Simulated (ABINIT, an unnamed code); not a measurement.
# KBr (Fm-3m): the gap against temperature, part 2 of 5

Aim: how phonons shift the band gap of KBr (Fm-3m), at zero temperature and above.

ABINIT 10.8.3; DFT LDA, scalar-relativistic, plane waves, PseudoDojo norm-conserving pseudopotentials.

So far, gap on the k-mesh (eV): step 4 (empty bands) 4.32. The relaxed cell has a = 6.370 Å (conventional setting).

### Step 7. Interpolated phonon bands

anaddb transforms the dynamical matrices to force constants, with the dipole-dipole part treated apart, and back along the path; points of the mesh come back as solved, but for the sum rule and, in polar crystals, the LO-TO term at Γ; the rest is interpolation.

File anaddb.abi:

```
ddb_filepath "all_DDB"
output_file "anaddb.abo"
outdata_prefix "anaddb"
ifcflag 1
ngqpt 2 2 2
nqshft 1
q1shft 0.0 0.0 0.0
asr 1
chneut 1
dipdip 1
dipquad 0
quadquad 0
enunit 0
eivec 0
nph1l 62
qph1l 
    0.0 5.0d-06 5.0d-06 1.0
    0.0 0.05 0.05 1.0
    0.0 0.1 0.1 1.0
    0.0 0.15 0.15 1.0
    0.0 0.2 0.2 1.0
    0.0 0.25 0.25 1.0
    0.0 0.3 0.3 1.0
    0.0 0.35 0.35 1.0
    0.0 0.4 0.4 1.0
    0.0 0.45 0.45 1.0
    0.0 0.5 0.5 1.0
    0.0 0.5125 0.4875 1.0
    0.0 0.525 0.475 1.0
    0.0 0.5375 0.4625 1.0
    0.0 0.55 0.45 1.0
    0.0 0.5625 0.4375 1.0
    0.0 0.575 0.425 1.0
    0.0 0.5875 0.4125 1.0
    0.0 0.6 0.4 1.0
    0.0 0.6125 0.3875 1.0
    0.0 0.625 0.375 1.0
    -0.375 0.375 0.0 1.0
    -0.3375 0.3375 0.0 1.0
    -0.3 0.3 0.0 1.0
    -0.2625 0.2625 0.0 1.0
    -0.225 0.225 0.0 1.0
    -0.1875 0.1875 0.0 1.0
    -0.15 0.15 0.0 1.0
    -0.1125 0.1125 0.0 1.0
    -0.075 0.075 0.0 1.0
    -0.0375 0.0375 0.0 1.0
    0.0 5.0d-06 0.0 1.0
    0.0 0.05 0.0 1.0
    0.0 0.1 0.0 1.0
    0.0 0.15 0.0 1.0
    0.0 0.2 0.0 1.0
    0.0 0.25 0.0 1.0
    0.0 0.3 0.0 1.0
    0.0 0.35 0.0 1.0
    0.0 0.4 0.0 1.0
    0.0 0.45 0.0 1.0
    0.0 0.5 0.0 1.0
    -0.025 0.5 0.025 1.0
    -0.05 0.5 0.05 1.0
    -0.075 0.5 0.075 1.0
    -0.1 0.5 0.1 1.0
    -0.125 0.5 0.125 1.0
    -0.15 0.5 0.15 1.0
    -0.175 0.5 0.175 1.0
    -0.2 0.5 0.2 1.0
    -0.225 0.5 0.225 1.0
    -0.25 0.5 0.25 1.0
    -0.225 0.5 0.275 1.0
    -0.2 0.5 0.3 1.0
    -0.175 0.5 0.325 1.0
    -0.15 0.5 0.35 1.0
    -0.125 0.5 0.375 1.0
    -0.1 0.5 0.4 1.0
    -0.075 0.5 0.425 1.0
    -0.05 0.5 0.45 1.0
    -0.025 0.5 0.475 1.0
    0.0 0.5 0.5 1.0
```

File mrgddb.in:

```
all_DDB
merged
3
dfpt_gammao_DS2_DDB
dfpt_qo_DS1_DDB
dfpt_qo_DS2_DDB
```

On the command line:

```bash
mrgddb < mrgddb.in > mrgddb.log
OMP_NUM_THREADS=1 anaddb anaddb.abi > anaddb.log
```

anaddb.abo, the main output file:

```text
[banners, grids, parts of the stress and lines that vanish by symmetry left out]
-outvars_anaddb: echo values of input variables ----------------------

 Flags :
[...]
Dielectric Tensor and Effective Charges
[...]
Effective charge tensors after
[...]
Phonon wavevector (reduced coordinates) :  0.00000  0.00001  0.00001
 Phonon energies in Hartree :
[...]
Phonon frequencies in cm-1    :
-  0.000000E+00  0.000000E+00  0.000000E+00  1.300268E+02  1.300268E+02
-  1.722423E+02
[...]
Phonon wavevector (reduced coordinates) :  0.00000  0.05000  0.05000
 Phonon energies in Hartree :
[...]
Phonon frequencies in cm-1    :
-  7.906081E+00  7.906081E+00  2.095740E+01  1.302912E+02  1.302912E+02
-  1.708356E+02
[...]
Phonon wavevector (reduced coordinates) :  0.00000  0.10000  0.10000
 Phonon energies in Hartree :
[...]
Phonon frequencies in cm-1    :
-  1.537579E+01  1.537579E+01  4.112915E+01  1.310155E+02  1.310155E+02
-  1.666915E+02
[...]
Phonon wavevector (reduced coordinates) :  0.00000  0.15000  0.15000
 Phonon energies in Hartree :
[...]
Phonon frequencies in cm-1    :
-  2.203573E+01  2.203573E+01  5.970558E+01  1.320165E+02  1.320165E+02
-  1.600760E+02
[...]
Phonon wavevector (reduced coordinates) :  0.00000  0.20000  0.20000
 Phonon energies in Hartree :
[...]
Phonon frequencies in cm-1    :
-  2.762322E+01  2.762322E+01  7.574833E+01  1.330582E+02  1.330582E+02
-  1.515995E+02
  Phonon wavevector (reduced coordinates) :  0.00000  0.25000  0.25000
 Phonon energies in Hartree :
[...]
Phonon frequencies in cm-1    :
-  3.201088E+01  3.201088E+01  8.782017E+01  1.339272E+02  1.339272E+02
-  1.426561E+02
  Phonon wavevector (reduced coordinates) :  0.00000  0.30000  0.30000
 Phonon energies in Hartree :
[...]
Phonon frequencies in cm-1    :
-  3.520779E+01  3.520779E+01  9.322357E+01  1.344960E+02  1.344960E+02
-  1.362745E+02
  Phonon wavevector (reduced coordinates) :  0.00000  0.35000  0.35000
 Phonon energies in Hartree :
[...]
Phonon frequencies in cm-1    :
-  3.734049E+01  3.734049E+01  8.975238E+01  1.347517E+02  1.347517E+02
-  1.354927E+02
  Phonon wavevector (reduced coordinates) :  0.00000  0.40000  0.40000
 Phonon energies in Hartree :
[...]
Phonon frequencies in cm-1    :
-  3.861485E+01  3.861485E+01  8.109358E+01  1.347805E+02  1.347805E+02
-  1.381334E+02
  Phonon wavevector (reduced coordinates) :  0.00000  0.45000  0.45000
 Phonon energies in Hartree :
[...]
Phonon frequencies in cm-1    :
-  3.925847E+01  3.925847E+01  7.307827E+01  1.347176E+02  1.347176E+02
-  1.406820E+02
  Phonon wavevector (reduced coordinates) :  0.00000  0.50000  0.50000
 Phonon energies in Hartree :
[...]
Phonon frequencies in cm-1    :
-  3.945031E+01  3.945031E+01  6.985463E+01  1.346811E+02  1.346811E+02
-  1.416479E+02
  Phonon wavevector (reduced coordinates) :  0.00000  0.51250  0.48750
 Phonon energies in Hartree :
[...]
Phonon frequencies in cm-1    :
-  3.967062E+01  3.997683E+01  6.978233E+01  1.345885E+02  1.346920E+02
-  1.416423E+02
  Phonon wavevector (reduced coordinates) :  0.00000  0.52500  0.47500
 Phonon energies in Hartree :
[...]
Phonon frequencies in cm-1    :
-  4.032331E+01  4.150752E+01  6.956628E+01  1.343111E+02  1.347240E+02
-  1.416254E+02
  Phonon wavevector (reduced coordinates) :  0.00000  0.53750  0.46250
 Phonon energies in Hartree :
[...]
Phonon frequencies in cm-1    :
-  4.138495E+01  4.391252E+01  6.920904E+01  1.338499E+02  1.347750E+02
-  1.415971E+02
[...]
-  7.933716E+01  7.933716E+01  9.729442E+01  1.103757E+02  1.103757E+02
-  1.547043E+02
  Phonon wavevector (reduced coordinates) : -0.02500  0.50000  0.02500
 Phonon energies in Hartree :
[...]
Phonon frequencies in cm-1    :
-  7.875160E+01  7.877822E+01  9.617561E+01  1.107906E+02  1.119238E+02
-  1.542675E+02
  Phonon wavevector (reduced coordinates) : -0.05000  0.50000  0.05000
 Phonon energies in Hartree :
[...]
Phonon frequencies in cm-1    :
-  7.710030E+01  7.716807E+01  9.381983E+01  1.119178E+02  1.154937E+02
-  1.530087E+02
  Phonon wavevector (reduced coordinates) : -0.07500  0.50000  0.07500
 Phonon energies in Hartree :
[...]
Phonon frequencies in cm-1    :
-  7.462917E+01  7.469682E+01  9.129665E+01  1.134817E+02  1.198111E+02
-  1.510779E+02
  Phonon wavevector (reduced coordinates) : -0.10000  0.50000  0.10000
 Phonon energies in Hartree :
[...]
Phonon frequencies in cm-1    :
-  7.161191E+01  7.163360E+01  8.895798E+01  1.151784E+02  1.242520E+02
-  1.487088E+02
  Phonon wavevector (reduced coordinates) : -0.12500  0.50000  0.12500
 Phonon energies in Hartree :
[...]
Phonon frequencies in cm-1    :
-  6.826798E+01  6.830574E+01  8.689661E+01  1.167483E+02  1.284656E+02
-  1.461924E+02
  Phonon wavevector (reduced coordinates) : -0.15000  0.50000  0.15000
 Phonon energies in Hartree :
[...]
Phonon frequencies in cm-1    :
[...]
Phonon wavevector (reduced coordinates) : -0.02500  0.50000  0.47500
 Phonon energies in Hartree :
[...]
Phonon frequencies in cm-1    :
-  3.972777E+01  4.065144E+01  6.971007E+01  1.344416E+02  1.347573E+02
-  1.416366E+02
  Phonon wavevector (reduced coordinates) :  0.00000  0.50000  0.50000
 Phonon energies in Hartree :
[...]
Phonon frequencies in cm-1    :
-  3.945031E+01  3.945031E+01  6.985463E+01  1.346811E+02  1.346811E+02
-  1.416479E+02
-
```

Read from the output:

* lowest frequency on the path: 0 cm⁻¹

Anaddb, dipole-dipole term. The phonon branches at the labelled points (cm⁻¹):

```csv
point,branch 1,branch 2,branch 3,branch 4,branch 5,branch 6
Γ,0,0,0,130,130,172
X,40,40,70,135,135,142
U,57,63,72,126,136,141
jump to K,57,63,72,126,136,141
Γ,0,0,0,130,130,172
L,79,79,97,110,110,155
W,57,57,82,120,140,140
X,40,40,70,135,135,142
```

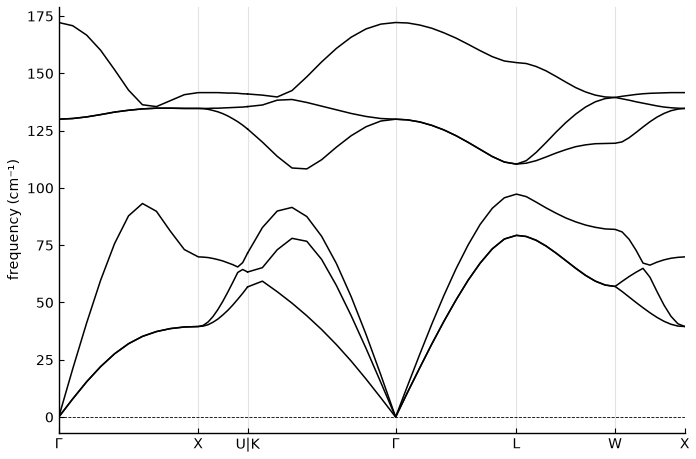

Phonon branches along the path.

All branches are real along the path.

### Step 8. Density of states

Sums over the zone need many more wavevectors than were solved, so the interpolation is sampled on a dense mesh.

File anaddb.abi:

```
ddb_filepath "all_DDB"
output_file "anaddb.abo"
outdata_prefix "anaddb"
ifcflag 1
ngqpt 2 2 2
nqshft 1
q1shft 0.0 0.0 0.0
asr 1
chneut 1
dipdip 1
dipquad 0
quadquad 0
prtdos 2
ng2qpt 12 12 12
dosdeltae 4.5563e-06
ntemper 11
temperinc 100.0
tempermin 0.0
```

On the command line:

```bash
OMP_NUM_THREADS=1 anaddb anaddb.abi > anaddb.log
```

anaddb.abo, the main output file:

```text
-outvars_anaddb: echo values of input variables ----------------------

 Flags :
     ifcflag         1
 Miscellaneous information :
         asr         1
 Interatomic Force Constants Inputs :
      dipdip         1
     dipquad         0
    quadquad         0
      ifcana         0
      ifcout         0
 Description of grid 1 :
        brav         1
       ngqpt         2         2         2
      nqshft         1
      q1shft
                     0.00000000E+00  0.00000000E+00  0.00000000E+00
 Phonon DOS information :
   dosdeltae  4.55630000E-06
    dossmear  4.55633525E-06
 Description of grid 2 (Fourier interp. or BZ sampling):
      ng2qpt        12        12        12
      ngrids         4
      q2shft         0.00000000E+00  0.00000000E+00  0.00000000E+00

================================================================================

 read the DDB information and perform some checks

  ==== Info on the Cryst% object ====
 Real(R)+Recip(G) space primitive vectors, cartesian coordinates (Bohr,Bohr^-1):
 R(1)= -6.0188849  0.0000000  6.0188849  G(1)= -0.0830719 -0.0830719  0.0830719
 R(2)=  0.0000000  6.0188849  6.0188849  G(2)=  0.0830719  0.0830719  0.0830719
 R(3)= -6.0188849  6.0188849  0.0000000  G(3)= -0.0830719  0.0830719 -0.0830719
 Unit cell volume ucvol=  4.3609199E+02 bohr^3
 Angles (23,13,12)=  6.00000000E+01  6.00000000E+01  6.00000000E+01 degrees
 Time-reversal symmetry is present
 Reduced atomic positions [iatom, xred, symbol]:
    1)    0.0000000  0.0000000  0.0000000   K
    2)    0.5000000  0.5000000  0.5000000  Br

 DDB file with 3 blocks has been read.

================================================================================

 Dielectric Tensor and Effective Charges

 anaddb : Zero the imaginary part of the Dynamical Matrix at Gamma,
   and impose the ASR on the effective charges

 The violation of the charge neutrality conditions
 by the effective charges is as follows :
    atom        electric field
 displacement     direction
       1               1       -0.000783        0.000000
       1               2        0.000000        0.000000
       1               3       -0.000000        0.000000
       2               1        0.000000        0.000000
       2               2       -0.000783        0.000000
       2               3       -0.000000        0.000000
       3               1       -0.000000        0.000000
       3               2        0.000000        0.000000
       3               3       -0.000783        0.000000

 Effective charge tensors after
 imposition of the charge neutrality (if requested by user),
 and eventual restriction to some part :
   atom    displacement
         1         1    1.102219E+00    1.010045E-16   -1.007139E-16
         1         2    1.010045E-16    1.102219E+00   -1.012951E-16
         1         3   -1.010045E-16    1.010045E-16    1.102219E+00
         2         1   -1.102219E+00   -1.010045E-16    1.007139E-16
         2         2   -1.010045E-16   -1.102219E+00    1.012951E-16
         2         3    1.010045E-16   -1.010045E-16   -1.102219E+00
 Now, the imaginary part of the dynamical matrix is zeroed

================================================================================

 Calculation of the interatomic forces

       Homogeneous q point set in the B.Z.
 Grid q points  :        8
  1)   0.00000000E+00  0.00000000E+00  0.00000000E+00
  2)   5.00000000E-01  0.00000000E+00  0.00000000E+00
  3)   0.00000000E+00  5.00000000E-01  0.00000000E+00
  4)   5.00000000E-01  5.00000000E-01  0.00000000E+00
  5)   0.00000000E+00  0.00000000E+00  5.00000000E-01
  6)   5.00000000E-01  0.00000000E+00  5.00000000E-01
  7)   0.00000000E+00  5.00000000E-01  5.00000000E-01
  8)   5.00000000E-01  5.00000000E-01  5.00000000E-01

 The interatomic forces have been obtained

================================================================================

 Calculation of phonon density of states

 Average speed of sound partial sums:     0.1100887919E-02 (at units)
-                                   =           2.4084 [km/s]

 Debye frequency from partial sums:     0.5658492243E-03 (Ha)
-                                 =     0.3723109043E+01 (THz)
-Debye temperature from partial sums:     0.1786810529E+03 (K)

 Average speed of sound:     0.1236743914E-02 (at units)
-                      =           2.7056 [km/s]

 Debye frequency from DOS:     0.6356783214E-03 (Ha)
-                        =     0.4182562430E+01 (THz)
-Debye temperature from DOS:     0.2007313377E+03 (K)

-
```

Numbers from this step:

```yaml
share_of_modes_beyond_3i_cm_minus1_on_the_dense_interpolated_mesh: 0
zero_point_energy_per_atom: 18.42 meV
heat_capacity_at_300_k: 24.42 J/(mol atoms K)
vibrational_entropy_at_300_k: 45.92 J/(mol atoms K)
```

The phonon density of states has structure finer than the step of the table below, so its rows give means over 20 cm⁻¹, whole bins alone (the curve runs from -30 to 185 cm⁻¹). Peaks (cm⁻¹: height): 75.0: 0.0735, 88.0: 0.0847, 135.0: 0.144, 141.0: 0.184.

Tetrahedra. Table of phonon density of states by wavenumber; means over each step:

```
wavenumber (cm⁻¹)  phonon density of states (1/cm⁻¹/cell)
              -20                                       0
                0                                  3.8e-5
               20                                 0.00327
               40                                  0.0282
               60                                  0.0551
               80                                  0.0598
              100                                 0.00402
              120                                  0.0610
              140                                  0.0719
              160                                  0.0169
```

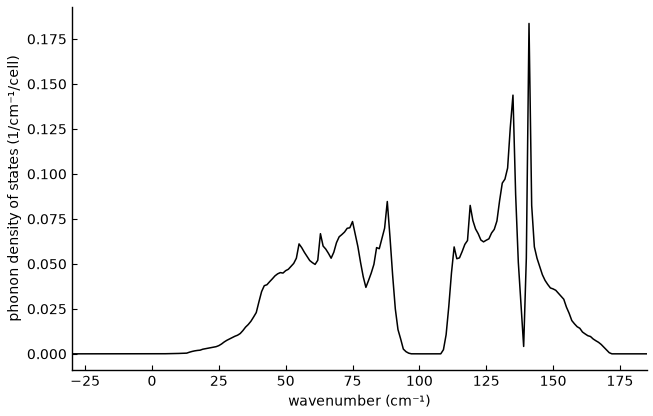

Phonon density of states against wavenumber.

Harmonic thermodynamic functions per atom, summed over the density of states scaled to three modes an atom; melting is ignored. Thermodynamic functions:

| T (K) | F_vib (meV/atom) | S (J/mol-atom/K) | C_V (J/mol-atom/K) |
| --- | --- | --- | --- |
| 0 | 18.42 | 0 | 0 |
| 50 | 16.98 | 8.311 | 13.54 |
| 100 | 9.37 | 20.48 | 20.82 |
| 200 | -20.72 | 36.13 | 23.79 |
| 300 | -63.56 | 45.92 | 24.42 |
| 400 | -115 | 52.98 | 24.64 |
| 500 | -172.8 | 58.49 | 24.75 |
| 600 | -235.9 | 63.01 | 24.81 |
| 700 | -303.2 | 66.83 | 24.84 |
| 800 | -374.2 | 70.15 | 24.87 |
| 900 | -448.5 | 73.08 | 24.88 |
| 1000 | -525.6 | 75.71 | 24.89 |

At 300 K the heat capacity has reached 98 % of the Dulong-Petit value.

[end of part 2 of 5]

[Host names and launcher messages were left out of these logs when they were recorded.]

[Logs are printed without paths, hosts, clocks, repeated set-up lines and the standing remarks that a program may print on its own settings, such as how far it seeks lower states.]

[Hosts, paths, dates, database ids (printed as entryN), source tags and the programs' standing remarks are cut or masked in the printed files.]
